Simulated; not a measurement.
# Li7Ge2 (Cmmm): relaxation for a chemical potential

A reference phase for chemical potentials: Li7Ge2 (Cmmm).

Main program and level: unnamed code; plane-wave PAW DFT, PBEsol; relaxation of a reference phase for chemical potentials; PAW set soft_1.

### 1. The starting structure

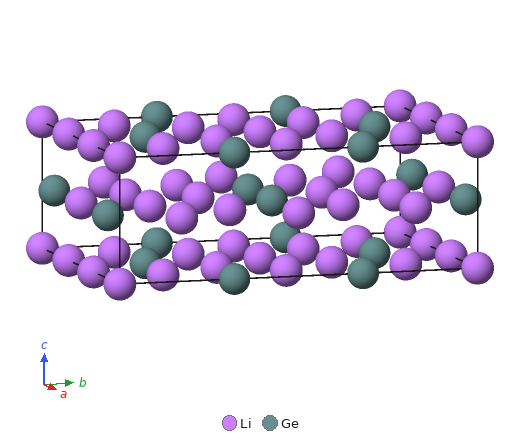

The cell as given, slightly off an axis (lithium purple, germanium teal). This picture shows the conventional cell, with its axes. Some periodic images of atoms are drawn too.

### 2. Reference phase

Lattice and positions are set free, within the symmetry that the program keeps.

pbesol/input.yaml reads:

```yaml
crystal:
  lattice:
    - [4.5567907, -6.5361359, 0.0]
    - [4.5567907, 6.5361359, 0.0]
    - [0.0, 0.0, 4.4575582]
  atoms:
    - { symbol: Li, position: [0.49937494, 0.81603869, 0.5] }
    - { symbol: Li, position: [0.50062506, 0.18396131, 0.5] }
    - { symbol: Li, position: [0.81603869, 0.49937494, 0.5] }
    - { symbol: Li, position: [0.18396131, 0.50062506, 0.5] }
    - { symbol: Li, position: [0.0, 0.0, 0.0] }
    - { symbol: Li, position: [0.5, 0.5, 0.5] }
    - { symbol: Li, position: [0.33973786, 0.33973786, 0.0] }
    - { symbol: Li, position: [0.66026214, 0.66026214, 0.0] }
    - { symbol: Li, position: [0.8269418, 0.1730582, 0.5] }
    - { symbol: Li, position: [0.1730582, 0.8269418, 0.5] }
    - { symbol: Li, position: [0.02387575, 0.34523614, 0.0] }
    - { symbol: Li, position: [0.97612425, 0.65476386, 0.0] }
    - { symbol: Li, position: [0.34523614, 0.02387575, 0.0] }
    - { symbol: Li, position: [0.65476386, 0.97612425, 0.0] }
    - { symbol: Ge, position: [0.84582255, 0.84582255, 0.5] }
    - { symbol: Ge, position: [0.15417745, 0.15417745, 0.5] }
    - { symbol: Ge, position: [0.32009683, 0.67990317, 0.0] }
    - { symbol: Ge, position: [0.67990317, 0.32009683, 0.0] }
basis:
  ecutwfc: 420
  xc_grid: 2
hamiltonian:
  xc: pbesol
  pseudopotentials: { kind: paw, paw: { folder: soft_1 }, xc_functional: pbe }
kpoints:
  mp_grid: { grid: [5, 5, 9] }
scf:
  occupations: { method: fermi_dirac, width: 0.05 }
  max_iter: 150
output:
  forces: true
  stress: true
relax:
  f_tol: 0.01
  max_steps: 60
  cell: {}
checkpoint:
  write: "../pbesol.run"
  compress: false
  write_wavefunctions: false
  write_every: 100000
```

Command:

```console
$ dft run input.yaml --threads 4 --pin off --max-ram 6594MiB --backend cpu --events-out ev --progress --plain --runs-dir out
```

Numbers of over 12 decimals in the logs are rounded to 6 here.

The program printed:

```text
[... repeated set-up lines and file paths are left out, and long positions are rounded to six places ...]
Engine: dft, aarch64-unknown-linux-gnu
Pseudopotentials: kind: paw
Pseudopotential: Li, paw, valence charge 3, recommended cutoff 420 eV (normal), soft_1/Li.paw
Pseudopotential: Ge, paw, valence charge 14, recommended cutoff 420 eV (normal), soft_1/Ge.paw
Functional definition: PBEsol
  exchange = pbesol_x
  correlation = pbesol_c
Crystal: 18 atoms, lattice volume = 265.526 Å³
Basis set: ecut = 420 eV, 5193 PW (Γ), exchange–correlation on 108×108×60 points (8 copies of the dense FFT grid, shifted against one another)
Bands: 67, of which v1, the nominal top of the filled ones, is band 49 counted from 1 (48 counted from 0)
Symmetry: 8 space group operations
Space group: Cmmm (ITA 65), of the structure as read, at distance tolerance 6.4e-5 Å
k-points: 45 of 225
Non-local potential: Li, projectors of the file, l = 0: 3, l = 1: 2, l = 2: 1
Non-local potential: Ge, projectors of the file, l = 0: 2, l = 1: 2, l = 2: 3, l = 3: 1
PAW form: soft (Blöchl's): semilocal exchange-correlation on the pseudo side does not see the compensation charge
PAW frozen core: Ge, regenerated for the run's functional, and the local potential with it (the file was generated under x = pbe(κ = 0.804, μ = 0.219515), c = pbe(β = 0.066725))
PAW one-centre angular grid: Li, 110 points (default); XC on 64 Gauss nodes
PAW one-centre angular grid: Ge, 590 points (default); XC on 64 Gauss nodes
Initial density: superposition of atomic densities (chi_scale 0.1, normalization cell, long waves kept (reshape's long-wave potential 0.08 eV rms))
Initial wavefunctions: pseudopotential atomic-orbital guess
Functional: x = pbesol(κ = 0.804, μ = 0.123457), c = pbesol(β = 0.046)
SCF iter   1: F=—  HF=-19863.620641 eV  |F-HF|=—  |Δ(HF+E_count)|=         —  Δρ=3.25e-2  dr2=5.18e0  ethr=3.10e-3  ⟨swp⟩=6.8  Hψ=12704  notcnv=0  defer=155
preconditioner: auto → Kerker (q_TF=auto, 2.311 Å⁻¹)  [metal: Δε(μ)=0.057 eV  Ē_g=6.886 eV  σ=0.050 eV  W_gap=0.26  n_scr=56 (ndim 8)  ℏωp=12.5 eV  f_vac=0.000  D(μ)=2.23/eV (n_scr^D=6)]
SCF iter   2: F=—  HF=-19862.382728 eV  |F-HF|=—  |Δ(HF+E_count)|=    1.24e0  Δρ=1.82e-2  dr2=1.59e0  ethr=3.10e-3  ⟨swp⟩=2.1  Hψ=5043  notcnv=0  defer=405
SCF iter   3: F=—  HF=-19862.056779 eV  |F-HF|=—  |Δ(HF+E_count)|=   3.26e-1  Δρ=6.13e-3  dr2=2.35e-1  ethr=1.63e-3  ⟨swp⟩=3.1  Hψ=4603  notcnv=0  defer=405
SCF iter   4: F=—  HF=-19861.997573 eV  |F-HF|=—  |Δ(HF+E_count)|=   5.92e-2  Δρ=2.25e-3  dr2=4.39e-2  ethr=2.40e-4  ⟨swp⟩=3.0  Hψ=5735  notcnv=0  defer=403
SCF iter   5: F=—  HF=-19861.989015 eV  |F-HF|=—  |Δ(HF+E_count)|=   8.56e-3  Δρ=4.82e-4  dr2=1.96e-3  ethr=4.48e-5  ⟨swp⟩=2.0  Hψ=3602  notcnv=0  defer=403
SCF iter   6: F=—  HF=-19861.988828 eV  |F-HF|=—  |Δ(HF+E_count)|=   1.87e-4  Δρ=1.65e-4  dr2=1.74e-4  ethr=2.00e-6  ⟨swp⟩=2.0  Hψ=4173  notcnv=0  defer=403
SCF iter   7: F=—  HF=-19861.988760 eV  |F-HF|=—  |Δ(HF+E_count)|=   6.86e-5  Δρ=4.17e-5  dr2=1.26e-5  ethr=1.78e-7  ⟨swp⟩=2.0  Hψ=4186  notcnv=0  defer=403
SCF iter   8: F=—  HF=-19861.988719 eV  |F-HF|=—  |Δ(HF+E_count)|=   4.09e-5  Δρ=1.53e-5  dr2=1.58e-6  ethr=1.28e-8  ⟨swp⟩=2.0  Hψ=3958  notcnv=0  defer=403
SCF iter   9: F=—  HF=-19861.988718 eV  |F-HF|=—  |Δ(HF+E_count)|=   2.80e-7  Δρ=9.42e-6  dr2=2.99e-7  ethr=1.61e-9  ⟨swp⟩=2.0  Hψ=4355  notcnv=0  defer=403
SCF iter  10: F=-19861.988718 eV  HF=-19861.988718 eV  |F-HF|=1.72e-8  |Δ(HF+E_count)|=   4.20e-7  Δρ=2.64e-6  dr2=3.46e-8  ethr=1.02e-10  ⟨swp⟩=4.0  Hψ=8149  notcnv=0
SCF 1 converged in 10 iterations: F = -19861.988718 eV  dr2 = 3.46e-8
  greatest PAW one-centre occupation: 1.000 electrons in one spin orbital (limit 2), on the Li atom at site 4 (counted from 0), in its partial waves of l = 0
relax step   1: F+E_penalty+E_count = -19861.98871804 eV  Δ(F+E_penalty+E_count) = +0.000e0 eV  max|allowed force component| = 5.432e-2 eV/Å  Δτ_max = 0.0000 Å  P = -0.016 GPa  Ω = 265.526 Å³  (10 SCF iters, dr2 threshold 1.00e-7 eV, accepted)
[... the SCF cycles and remarks between the steps are left out from here to the last step ...]
relax step   2: F+E_penalty+E_count = -19861.98955820 eV  Δ(F+E_penalty+E_count) = -8.402e-4 eV  max|allowed force component| = 5.361e-2 eV/Å  Δτ_max = 0.0402 Å  P = +0.091 GPa  Ω = 264.788 Å³  energy of the carried Pulay correction = +3.118e-5 eV  (7 SCF iters, dr2 threshold 2.08e-7 eV, accepted)
relax step   3: F+E_penalty+E_count = -19861.99404492 eV  Δ(F+E_penalty+E_count) = -4.487e-3 eV  max|allowed force component| = 3.714e-3 eV/Å  Δτ_max = 0.0181 Å  P = +0.015 GPa  Ω = 265.355 Å³  energy of the carried Pulay correction = +7.235e-6 eV  (6 SCF iters, dr2 threshold 1.85e-7 eV, accepted)
Initial wavefunctions: pseudopotential atomic-orbital guess (no wavefunctions were taken with the density)
iter 1 solved again at ethr=1.92e-7 eV; its pass at ethr=3.10e-3 eV (dr2=1.88e-4 eV) is discarded
SCF iter   1: F=—  HF=-19861.993964 eV  |F-HF|=—  |Δ(HF+E_count)|=         —  Δρ=2.74e-5  dr2=1.45e-7  ethr=1.92e-7  ⟨swp⟩=4.1  Hψ=19509  notcnv=0  defer=1
SCF iter   2: F=—  HF=-19861.994038 eV  |F-HF|=—  |Δ(HF+E_count)|=   7.40e-5  Δρ=1.40e-5  dr2=5.91e-8  ethr=1.48e-10  ⟨swp⟩=2.2  Hψ=5281  notcnv=0  defer=1
SCF iter   3: F=—  HF=-19861.994038 eV  |F-HF|=—  |Δ(HF+E_count)|=   6.71e-7  Δρ=3.91e-6  dr2=1.82e-8  ethr=6.03e-11  ⟨swp⟩=1.0  Hψ=2995  notcnv=0  defer=1
SCF iter   4: F=—  HF=-19861.994037 eV  |F-HF|=—  |Δ(HF+E_count)|=   4.13e-8  Δρ=1.71e-6  dr2=2.68e-9  ethr=1.85e-11  ⟨swp⟩=2.0  Hψ=4485  notcnv=0  defer=1
SCF iter   5: F=-19861.994037 eV  HF=-19861.994037 eV  |F-HF|=1.78e-10  |Δ(HF+E_count)|=   1.08e-8  Δρ=2.03e-7  dr2=1.33e-10  ethr=1.00e-12  ⟨swp⟩=2.8  Hψ=9317  notcnv=0
SCF 4 converged in 5 iterations: F = -19861.994037 eV  dr2 = 1.33e-10
relax step   4: F+E_penalty+E_count = -19861.99403746 eV  Δ(F+E_penalty+E_count) = +7.464e-6 eV  max|allowed force component| = 3.685e-3 eV/Å  Δτ_max = 0.0000 Å  P = +0.015 GPa  Ω = 265.355 Å³  stress off target by 2.80e-2 GPa  SCF on the basis re-selected at this cell (its energy is not comparable with the rows above)  (5 SCF iters)
basis re-selected at this cell: Δ(F+E_penalty+E_count) = +7.464e-6 eV, ΔP = +0.000 GPa vs the last step (what re-selecting the basis moved, of the pressure what is left beyond the Pulay correction that the steps carried, after the strain that the cell walked [...]
SCF converged after 5 iterations
Free energy (F): -19861.994037 eV
Harris-Foulkes:  -19861.994037 eV  (|F-HF|=1.78e-10)
Internal energy: -19861.970963 eV  (E = F + TS)
E sigma→0 (E₀):  -19861.982500 eV
Entropy (-TS):   -0.023074 eV (-1.282 meV/atom)
Fermi energy:    4.679525 eV
--- Per-component energies (eV) ---
  E_band       = -1868.322252
  E_kinetic    = 604.804272
  E_local      = -11641.344215  (includes V_loc(G=0)·N_el)
  E_nonlocal   = 603.142894
  E_hartree    = 5192.302610
  E_xc         = -408.873239
  E_vxc        = -422.556393  (∫ρ·V_xc dr)
  E_paw        = -8206.308579  (= ΣΔE_a)
  E_vpaw       = -1396.978225  (= ΣTr[D̂ρ^β])
  E_aug_tail   = 0.003647  (compensation charges beyond the density's cutoff)
  E_ewald      = -6009.370105
  E_core_change = 3.671751  (= ΣΔE_core)
  E_smearing   = -0.023074  (= −TS)
  E_closure    = 0.000000  (closes the sum)
  Σ components = -19861.994037   (vs F -19861.994037, Δ=0.00e0)
--- Forces (eV/Å), atoms counted from 1 ---
  atom   1  Li    -0.00264480    -0.00041032    -0.00000000
  atom   2  Li     0.00264480     0.00041032     0.00000000
  atom   3  Li    -0.00264480     0.00041032     0.00000000
  atom   4  Li     0.00264480    -0.00041032     0.00000000
  atom   5  Li     0.00000000    -0.00000000     0.00000000
  atom   6  Li     0.00000000     0.00000000     0.00000000
  atom   7  Li     0.00147855    -0.00000000    -0.00000000
  atom   8  Li    -0.00147855     0.00000000     0.00000000
  atom   9  Li    -0.00000000     0.00208002     0.00000000
  atom  10  Li     0.00000000    -0.00208002    -0.00000000
  atom  11  Li    -0.00368480     0.00154241     0.00000000
  atom  12  Li     0.00368480    -0.00154241    -0.00000000
  atom  13  Li    -0.00368480    -0.00154241     0.00000000
  atom  14  Li     0.00368480     0.00154241    -0.00000000
  atom  15  Ge    -0.00094508     0.00000000     0.00000000
  atom  16  Ge     0.00094508    -0.00000000    -0.00000000
  atom  17  Ge     0.00000000     0.00129829    -0.00000000
  atom  18  Ge    -0.00000000    -0.00129829     0.00000000
  max |Σ_I F_I| component: 8.67e-19 eV/Å
--- Stress (GPa, compression-positive) ---
        0.017298      -0.000000       0.000000
       -0.000000      -0.001201       0.000000
        0.000000       0.000000       0.027964
  P = ⅓ Tr σ = 0.0147 GPa (0.147 kbar)
--- Relaxed structure (3 steps of the walk, 3 accepted, 1 SCFs on fresh bases) ---
  F+E_penalty+E_count = -19861.99403746 eV   max|allowed force component| = 3.685e-3 eV/Å   (the final SCF, on the basis selected at the relaxed cell)
  cell:  # Å, volume = 265.3546 Å³
    - [4.556160, -6.552354, 0]
    - [4.556160, 6.552354, 0]
    - [0, 0, 4.444268]
  atoms:
    - { symbol: Li, position: [0.500620, 0.816820, 0.5] }
    - { symbol: Li, position: [0.499380, 0.183180, 0.5] }
    - { symbol: Li, position: [0.816820, 0.500620, 0.5] }
    - { symbol: Li, position: [0.183180, 0.499380, 0.5] }
    - { symbol: Li, position: [0, 0, 0] }
    - { symbol: Li, position: [0.5, 0.5, 0.5] }
    - { symbol: Li, position: [0.339948, 0.339948, 0] }
    - { symbol: Li, position: [0.660052, 0.660052, 0] }
    - { symbol: Li, position: [0.827506, 0.172494, 0.5] }
    - { symbol: Li, position: [0.172494, 0.827506, 0.5] }
    - { symbol: Li, position: [0.021121, 0.343224, 0] }
    - { symbol: Li, position: [0.978879, 0.656776, 0] }
    - { symbol: Li, position: [0.343224, 0.021121, 0.0] }
    - { symbol: Li, position: [0.656776, 0.978879, 0.0] }
    - { symbol: Ge, position: [0.845435, 0.845435, 0.5] }
    - { symbol: Ge, position: [0.154565, 0.154565, 0.5] }
    - { symbol: Ge, position: [0.321248, 0.678752, 0] }
    - { symbol: Ge, position: [0.678752, 0.321248, 0] }
```

Wall time 61 s (4 threads of Arm Neoverse V1, shared host); peak memory 1.1 GiB.

The steps of the relaxation:

| step | energy less that of the first step (eV) | largest force component (eV/Å) | pressure (GPa) | volume (Å³) |
| --- | --- | --- | --- | --- |
| 1 | 0.0000 | 0.0543 | -0.02 | 265.53 |
| 2 | -0.0008 | 0.0536 | 0.09 | 264.79 |
| 3 | -0.0053 | 0.0037 | 0.01 | 265.35 |
| 4* | -0.0053 | 0.0037 | 0.01 | 265.35 |

Relaxation steps marked * repeat the geometry before them on a plane-wave basis chosen anew for their cell, so energy and pressure can jump there.

Forces are held to the 8 operations that the run works with; a distortion that breaks them can't arise in this run.

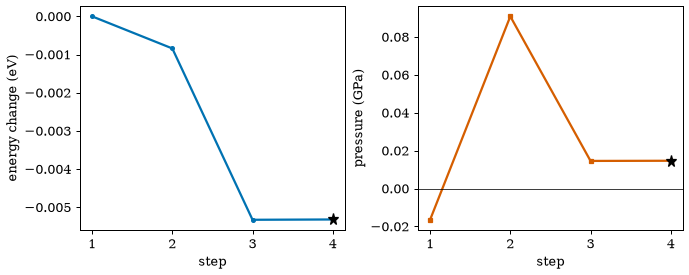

Energy and pressure along the relaxation. Stars mark steps on a basis chosen anew.

| conventional cell, symmetrised | before | after | change |
| --- | --- | --- | --- |
| a (Å) | 9.114 | 9.112 | -0.0 % |
| b (Å) | 13.072 | 13.105 | +0.2 % |
| c (Å) | 4.458 | 4.444 | -0.3 % |
| volume (Å³/atom) | 14.75 | 14.74 | -0.1 % |

The atoms that moved most (Å, as changes of fractional coordinates times the final cell):

| atom | dx | dy | dz | length |
| --- | --- | --- | --- | --- |
| Li14 | 0.022 | 0.005 | 0.000 | 0.022 |
| Li12 | 0.022 | -0.005 | 0.000 | 0.022 |
| Li11 | -0.022 | 0.005 | 0.000 | 0.022 |
| Li13 | -0.022 | -0.005 | 0.000 | 0.022 |
| Ge18 | 0.000 | 0.015 | 0.000 | 0.015 |
| Ge17 | 0.000 | -0.015 | 0.000 | 0.015 |
| Li1 | 0.009 | -0.003 | 0.000 | 0.010 |
| Li3 | 0.009 | 0.003 | 0.000 | 0.010 |

Final coordinates:

```xyz
18
Lattice="4.5562 -6.5524 0.0000 4.5562 6.5524 0.0000 0.0000 0.0000 4.4443" Properties=species:S:1:pos:R:3 pbc="T T T"
Li    6.0025    2.0719    2.2221
Li    3.1099   -2.0719    2.2221
Li    6.0025   -2.0719    2.2221
Li    3.1099    2.0719    2.2221
Li    0.0000    0.0000    0.0000
Li    4.5562    0.0000    2.2221
Li    3.0977    0.0000    0.0000
Li    6.0146    0.0000    0.0000
Li    4.5562   -4.2919    2.2221
Li    4.5562    4.2919    2.2221
Li    1.6600    2.1105    0.0000
Li    7.4523   -2.1105    0.0000
Li    1.6600   -2.1105    0.0000
Li    7.4523    2.1105    0.0000
Ge    7.7039    0.0000    2.2221
Ge    1.4084    0.0000    2.2221
Ge    4.5562    2.3425    0.0000
Ge    4.5562   -2.3425    0.0000
```

Numbers from this step:

| Quantity | Value |
| --- | --- |
| energy per atom on the program's zero | -1103.4435 eV |

The relaxation ends with a largest force component of 0.0037 eV/Å and a pressure of 0.01 GPa.

### 3. Results

```
formation energy from Li (bcc) and Ge (diamond) : -0.334 eV/atom
volume per atom, start and end                  : 14.75 and 14.74 Å³
cell vectors at the end, lengths                : 7.981, 7.981, 4.444 Å
```

The cell shrank by 0.1 % in volume. First to last step the energy falls by 0.005 eV, across changes of basis; the largest move, 0.022 Å, is that of Li12 and 3 other atoms alike. The energy per atom is on the program's own zero and has a meaning only in differences between runs alike.

[Logs are printed without paths, hosts, clocks, repeated set-up lines and the standing remarks that a program may print on its own settings, such as how far it seeks lower states.]

[Elemental Th, Pa, Ac and Ra were run at their measured lattice, without relaxation.]

[Hosts, paths, dates, database ids (printed as entryN), source tags and the programs' standing remarks are cut or masked in the printed files.]
